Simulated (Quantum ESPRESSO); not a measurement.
Two runs for the O K edge of atom 4 in SrAs2O6 (P-31m). Run A: Quantum ESPRESSO XSpectra, LDA, full core hole (charged cell), 9-atom cell with 4.9 Å between holes, 5×5×4 k points, dipole transitions, Lorentzian half width 0.4 eV. Run B differs in one choice.

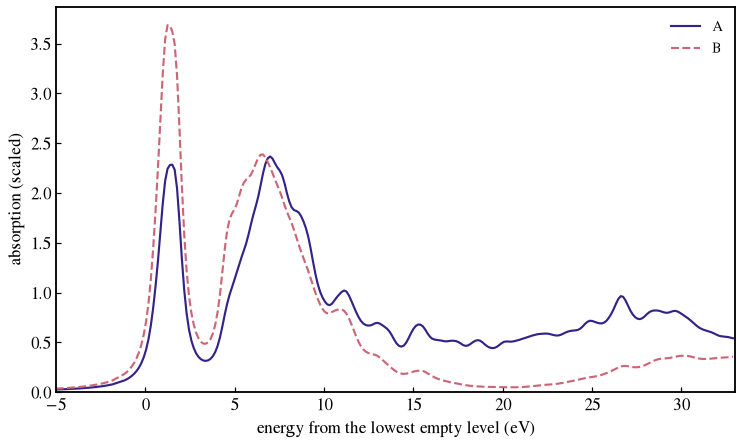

Energy from the lowest empty level; intensity scaled to a mean of 1 over the first 20 eV.

What was changed?
a) the broadening
b) the k mesh of the spectrum
c) another numerical setting
d) the k mesh of the field

(c): run B changes the reconstruction radius r_paw to 5 bohr. Against the first run the r.m.s. difference is 45 %. Another feature, at 1.2 eV (3.68), becomes the highest below 16 eV; the one at 7.0 eV (2.37) is now at 6.6 eV (2.39). Other settings could leave a like mark; this is the one that was changed.

Wall times in the study that this comes from, which may hold more runs than are used here (LDA, SrAs2O6, 9 atoms, cutoff 50 Ry), all on 4 MPI ranks of Intel Xeon Platinum 8559C (Emerald Rapids), shared host:

| program | run | k-mesh | core hole | wall time |
| --- | --- | --- | --- | --- |
| Quantum ESPRESSO's pw.x | SCF | 6×6×5 | – | 45 s |
| Quantum ESPRESSO's pw.x | SCF | 4×4×4 | FCH | 22 s |
| Quantum ESPRESSO's xspectra.x | absorption spectrum | 5×5×4 | FCH | 83 s |
| Quantum ESPRESSO's xspectra.x | absorption spectrum (altered settings) | 5×5×4 | FCH | 57 s |

Each time is that of one step. Some steps read the files of earlier runs, which need not all be listed here.

[Hosts, paths, dates, database ids (printed as entryN), source tags and the programs' standing remarks are cut or masked in the printed files.]

[Lists of maxima count a maximum above −3 eV only where it reaches 4 % of the highest in the window and stands out from its surroundings by 2 % of it (1.5 % where it reaches 55 %); shoulders and weaker maxima are passed over, and of the rest the first, up to two pre-edge ones and the few strongest are named.]

[This study's Quantum ESPRESSO runs used version 7.5.]
